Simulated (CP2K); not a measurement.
# CHCl2F (dichlorofluoromethane) at PBE/DZVP-MOLOPT-SR-GTH (core potential)

What is the vertical singlet–triplet gap of CHCl2F (dichlorofluoromethane) at PBE/DZVP-MOLOPT-SR-GTH (core potential)? 

The calculation is run with CP2K 2026.2.

**Measured values to compare with.**

From NIST CCCBDB, for the gas: dipole moment 1.29 D.

How close the calculation comes is told below.

## Step 1: Starting point

CHCl2F: 5 atoms, total charge 0, spin state singlet. SMILES: `FC(Cl)Cl`. The coordinates come from a PBE0-D4/def2-TZVP relaxation.

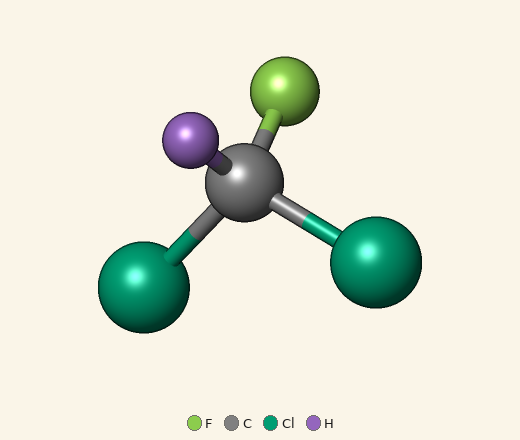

The structure, seen from a chosen angle (fluorine green, carbon grey, chlorine teal, hydrogen purple).

## Step 2: The energy at PBE/DZVP-MOLOPT-SR-GTH (core potential)

Contents of mol.inp:

```
&GLOBAL
   PROJECT_NAME mol
   RUN_TYPE ENERGY
   PRINT_LEVEL MEDIUM
&END GLOBAL

&FORCE_EVAL
   METHOD Quickstep
   &DFT
      BASIS_SET_FILE_NAME BASIS_MOLOPT
      POTENTIAL_FILE_NAME GTH_POTENTIALS
      # Quickstep
      &QS
         METHOD GPW
         EPS_DEFAULT 1.0E-10
      &END QS
      # plane-wave cutoff in Ry
      &MGRID
         CUTOFF 400
         REL_CUTOFF 50
         NGRIDS 4
      &END MGRID
      # no periodic images
      &POISSON
         PERIODIC NONE
         POISSON_SOLVER MULTIPOLE
      &END POISSON
      &SCF
         SCF_GUESS ATOMIC
         EPS_SCF 1.0E-06
         MAX_SCF 80
         ADDED_MOS 10
         &DIAGONALIZATION
            ALGORITHM STANDARD
         &END DIAGONALIZATION
         &MIXING
            METHOD DIRECT_P_MIXING
            ALPHA 0.4
         &END MIXING
      &END SCF
      # exchange and correlation
      &XC
         &XC_FUNCTIONAL PBE
         &END XC_FUNCTIONAL
      &END XC
      &PRINT
         &MOMENTS
            PERIODIC F
            REFERENCE COM
            MAX_MOMENT 1
         &END MOMENTS
         &MO ON
            ENERGIES T
            OCCUPATION_NUMBERS T
            NDIGITS 6
            &EACH
               QS_SCF 0
            &END EACH
            ADD_LAST NUMERIC
         &END MO
         &HIRSHFELD OFF
         &END HIRSHFELD
      &END PRINT
   &END DFT
   &SUBSYS
      # vacuum box
      &CELL
         ABC 9.6 9 9.4
         PERIODIC NONE
      &END CELL
      &COORD
         F     -0.590600     0.132500     1.230400
         C      0.006400     0.099400     0.030700
         Cl     1.459900    -0.886800     0.126900
         Cl    -1.120400    -0.525200    -1.167100
         H      0.294600     1.106400    -0.262500
      &END COORD
      &TOPOLOGY
         &CENTER_COORDINATES
         &END CENTER_COORDINATES
      &END TOPOLOGY
      &KIND F
         BASIS_SET DZVP-MOLOPT-SR-GTH-q7
         POTENTIAL GTH-PBE-q7
      &END KIND
      &KIND C
         BASIS_SET DZVP-MOLOPT-SR-GTH-q4
         POTENTIAL GTH-PBE-q4
      &END KIND
      &KIND Cl
         BASIS_SET DZVP-MOLOPT-SR-GTH-q7
         POTENTIAL GTH-PBE-q7
      &END KIND
      &KIND H
         BASIS_SET DZVP-MOLOPT-SR-GTH-q1
         POTENTIAL GTH-PBE-q1
      &END KIND
   &END SUBSYS
&END FORCE_EVAL
```

The run is started by

```bash
$ OMP_NUM_THREADS=1 cp2k.psmp -i mol.inp -o mol.out
```

Output:

```text
CP2K| version string:                                       CP2K version 2026.2
[...]
 GLOBAL| Method name                                                        CP2K
[...]
 GLOBAL| Run type                                                         ENERGY
[...]
 DFT| Spin restricted Kohn-Sham (RKS) calculation                            RKS
 DFT| Multiplicity                                                             1
[...]
 DFT| Charge                                                                   0
[...]
 FUNCTIONAL| PBE:
 QS| Method:                                                                 GPW
[...]
 QS| Density cutoff [a.u.]:                                                200.0
[...]
 QS| Relative density cutoff [a.u.]:                                        25.0
[...]
                             - Atoms:                                          5
[...]
                             - Spherical basis functions:                     57
[...]
 Number of electrons:                                                         26
[...]
     1 P_Mix/Diag. 0.40E+00    1.0     0.94309619       -60.4429637191 -6.04E+01
[...]
    13 DIIS/Diag.  0.13E-05    1.0     0.00000097       -60.4793092164 -8.95E-12
  *** SCF run converged in    13 steps ***
[...]
  Overlap energy of the core charge distribution:               0.00000034283127
  Self energy of the core charge distribution:               -146.48545020272931
  Core Hamiltonian energy:                                     38.29230569884935
  Hartree energy:                                              60.28540393148789
  Exchange-correlation energy:                                -12.57156898686288
  Total energy:                                               -60.47930921642367
[...]
                     Mulliken Population Analysis
 #  Atom  Element  Kind  Atomic population                           Net charge
       1     F        1          7.089969                             -0.089969
       2     C        2          4.085258                             -0.085258
       3     Cl       3          6.969700                              0.030300
       4     Cl       3          6.969763                              0.030237
       5     H        4          0.885310                              0.114690
 # Total charge                             26.000000                 -0.000000
[...]
  Dipole moment [Debye]
    X=  0.3672429E+00 Y=  0.9220678E+00 Z= -0.4694316E+00  Total=      1.0979264
 ENERGY| Total FORCE_EVAL ( QS ) energy [hartree]            -60.479309216423665
[...]
```

Wall time 14 s (1 thread of Arm Neoverse V1, shared host); peak memory 0.72 GiB.

## Step 3: The triplet

Contents of molecule.inp:

```
&FORCE_EVAL
 METHOD QS
 &DFT
  BASIS_SET_FILE_NAME BASIS_MOLOPT
  POTENTIAL_FILE_NAME GTH_POTENTIALS
  MULTIPLICITY 3
  SPIN_POLARIZED T
  &QS
   METHOD GPW
   EPS_DEFAULT 1.0E-10
  &END QS
  &MGRID
   CUTOFF 400
   REL_CUTOFF 50
   NGRIDS 4
  &END MGRID
  ! cluster boundary conditions
  &POISSON
   PERIODIC NONE
   POISSON_SOLVER MULTIPOLE
  &END POISSON
  ! self-consistent field
  &SCF
   SCF_GUESS ATOMIC
   EPS_SCF 1.0E-06
   MAX_SCF 40
   &OT
    MINIMIZER DIIS
    PRECONDITIONER FULL_SINGLE_INVERSE
   &END OT
   &OUTER_SCF
    EPS_SCF 1.0E-06
    MAX_SCF 10
   &END OUTER_SCF
  &END SCF
  &XC
   &XC_FUNCTIONAL PBE
   &END XC_FUNCTIONAL
  &END XC
  &PRINT
   &MOMENTS
    PERIODIC F
    REFERENCE COM
    MAX_MOMENT 1
   &END MOMENTS
   &MO_CUBES
    NLUMO 5
    NHOMO -1
    WRITE_CUBE F
   &END MO_CUBES
   &HIRSHFELD OFF
   &END HIRSHFELD
  &END PRINT
 &END DFT
 ! atoms, cell and kinds
 &SUBSYS
  ! box in angstrom
  &CELL
   ABC 9.6 9 9.4
   PERIODIC NONE
  &END CELL
  &COORD
   SCALED T
   F    0.42079688   0.50252222   0.62752660
   C    0.48298438   0.49884444   0.49989894
   Cl   0.63439062   0.38926667   0.51013298
   Cl   0.36560938   0.42944444   0.37247340
   H    0.51300521   0.61073333   0.46870745
  &END COORD
  &KIND F
   BASIS_SET DZVP-MOLOPT-SR-GTH-q7
   POTENTIAL GTH-PBE-q7
  &END KIND
  &KIND C
   BASIS_SET DZVP-MOLOPT-SR-GTH-q4
   POTENTIAL GTH-PBE-q4
  &END KIND
  &KIND Cl
   BASIS_SET DZVP-MOLOPT-SR-GTH-q7
   POTENTIAL GTH-PBE-q7
  &END KIND
  &KIND H
   BASIS_SET DZVP-MOLOPT-SR-GTH-q1
   POTENTIAL GTH-PBE-q1
  &END KIND
 &END SUBSYS
&END FORCE_EVAL

&GLOBAL
 PROJECT molecule
 RUN_TYPE ENERGY
 PRINT_LEVEL MEDIUM
&END GLOBAL
```

The run is started by

```bash
$ OMP_NUM_THREADS=1 cp2k.psmp -i molecule.inp > molecule.out 2>&1
```

Output:

```text
CP2K| version string:                                       CP2K version 2026.2
[...]
 GLOBAL| Method name                                                        CP2K
[...]
 GLOBAL| Run type                                                         ENERGY
[...]
 DFT| Spin unrestricted (spin-polarized) Kohn-Sham calculation               UKS
 DFT| Multiplicity                                                             3
[...]
 DFT| Charge                                                                   0
[...]
 FUNCTIONAL| PBE:
 QS| Method:                                                                 GPW
[...]
 QS| Density cutoff [a.u.]:                                                200.0
[...]
 QS| Relative density cutoff [a.u.]:                                        25.0
[...]
                             - Atoms:                                          5
[...]
                             - Spherical basis functions:                     57
[...]
 Number of electrons:                                                         14
[...]
     1 OT DIIS     0.80E-01    1.6     0.07455703       -58.6570579789 -5.87E+01
[...]
     7 OT DIIS     0.80E-01    1.8     0.00000078       -60.2529812004 -6.34E-10
  *** SCF run converged in     7 steps ***
[...]
  Overlap energy of the core charge distribution:               0.00000034283126
  Self energy of the core charge distribution:               -146.48545020272931
  Core Hamiltonian energy:                                     38.62788166949768
  Hartree energy:                                              60.20508860167287
  Exchange-correlation energy:                                -12.60050161162881
  Total energy:                                               -60.25298120035633
[...]
                     Mulliken Population Analysis
 #  Atom  Element  Kind  Atomic population (alpha,beta) Net charge  Spin moment
       1     F        1         3.565855     3.554625    -0.120480     0.011229
       2     C        2         2.307168     1.850328    -0.157496     0.456840
       3     Cl       3         3.837588     3.074505     0.087906     0.763083
       4     Cl       3         3.837094     3.074496     0.088409     0.762598
       5     H        4         0.452295     0.446045     0.101660     0.006250
 # Total charge and spin       14.000000    12.000000     0.000000     2.000000
[...]
  Dipole moment [Debye]
    X=  0.3754766E+00 Y=  0.6390413E+00 Z= -0.5778126E+00  Total=      0.9397999
[...]
 HOMO - LUMO gap [eV] :    0.280647
 ENERGY| Total FORCE_EVAL ( QS ) energy [hartree]            -60.252981200356331
[...]
```

Run time: 2.6 min. Hardware: 1 thread of Arm Neoverse V1, shared host; peak memory 0.92 GiB.

## Step 4: Outcome

At PBE/DZVP-MOLOPT-SR-GTH (core potential):

| quantity | value |
| --- | --- |
| singlet: total energy | -60.47931 Eh |
| singlet: dipole moment | 1.10 D |
| singlet: HOMO energy | -7.52 eV |
| singlet: LUMO energy | -1.24 eV |
| singlet: HOMO–LUMO gap | 6.29 eV |
| triplet: total energy | -60.25298 Eh |
| triplet: dipole moment | 0.94 D |
| triplet: HOMO energy (highest over α and β) | -1.38 eV |
| triplet: ⟨S²⟩ | 2.003 |
| vertical energy of the triplet above the singlet | 6.159 eV |

In words: At this shape the triplet lies 6.16 eV (142 kcal/mol) above the singlet. At PBE/DZVP-MOLOPT-SR-GTH: Experiment gives 1.29 D for the dipole moment (NIST CCCBDB), so the computed value is 0.19 D (15 %) too low.
